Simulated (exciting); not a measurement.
```
C
1.0
     2.58764    0.00000    0.00000
    -1.29382    2.24096    0.00000
     0.00000    0.00000    4.22562
C
4
Direct
  0.66667 0.33333 0.93750
  0.33333 0.66667 0.43750
  0.66667 0.33333 0.56250
  0.33333 0.66667 0.06250
```

Space group P6₃/mmc.

Computed with Kohn-Sham DFT of a periodic cell, revPBE, all-electron LAPW+lo, shipped species files in exciting sodium.

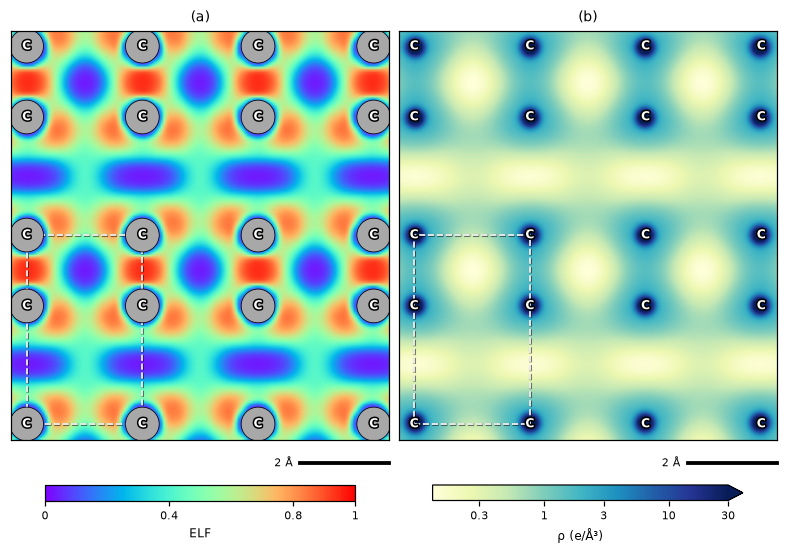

C. (a) electron localisation function; (b) electron density on the (010) plane of the conventional cell. Grey discs cover the atomic cores in the ELF map.

### Interpret the plot.

The section cuts through C sites. Atoms just off the plane (C, 0.7 Å away) can leave unmarked features too. C–C (1.58 Å): the density is about 1.5 e/Å³ at the midpoint; the ELF peaks at about 0.95 between the atoms; a shared electron pair. Between the atoms the lowest density in this plane is 0.13 e/Å³.

### Does the calculation make it a metal, or give it a gap?

It is gapped, with a Kohn–Sham gap of 3.8 eV on the k-point mesh, an upper bound to the gap of this method.

The revPBE band structure behind this (4 atoms in its input) took 77 s on one thread of Intel Xeon 6975P-C (Granite Rapids). Command: `OMP_NUM_THREADS=1 exciting_smp`. The host was shared with other jobs.
